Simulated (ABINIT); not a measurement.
# Which band structure is which?

GaP and GaAs in one structure type (F4̄3m), both from an LDA calculation by ABINIT. They differ in one element alone, P and As, which stand in one column of the periodic table. Each panel has its zero at its own valence-band top.

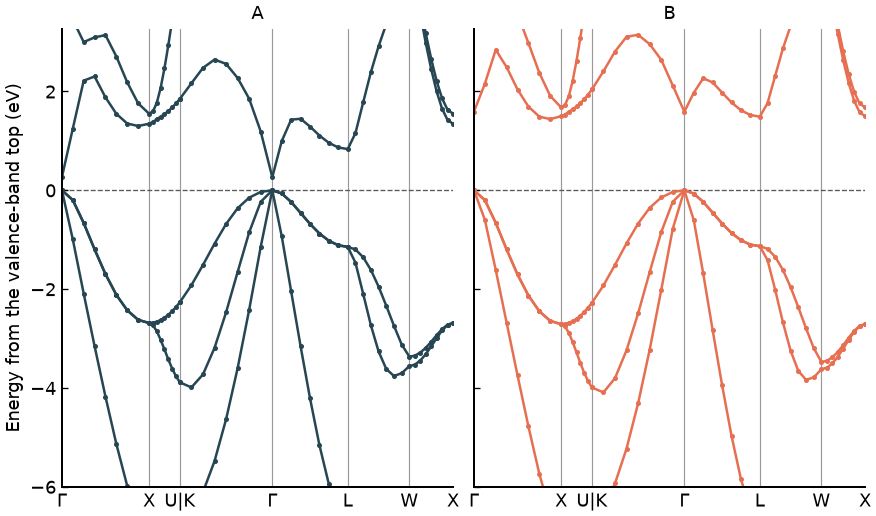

**Which panel shows which compound? The gap falls down the column in these runs.**

A is GaAs and B is GaP.

```
compound  a (Å)  gap on the path (eV)      kind  valence top                               conduction bottom
     GaP   5.45                  1.44  indirect            Γ  between X and Γ (about 12 % of the way from X)
    GaAs   5.65                  0.27    direct            Γ                                               Γ
```

GaP is indirect and GaAs is direct. Spin–orbit coupling is left out, which matters most for the heaviest of them.

Wall times in the study that this comes from, which may hold more runs than are used here (ABINIT, LDA, 2 atoms, cutoff 45 Ha), all on 4 MPI ranks of Arm Neoverse V1, shared host:

| run | formula | k-mesh | wall time |
| --- | --- | --- | --- |
| SCF | GaP | 6×6×6 | 15 s |
| bands | GaP | – | 21 s |
| SCF | GaAs | 6×6×6 | 25 s |
| bands | GaAs | – | 27 s |

Each time is that of one step. Some steps read the files of earlier runs, which need not all be listed here.
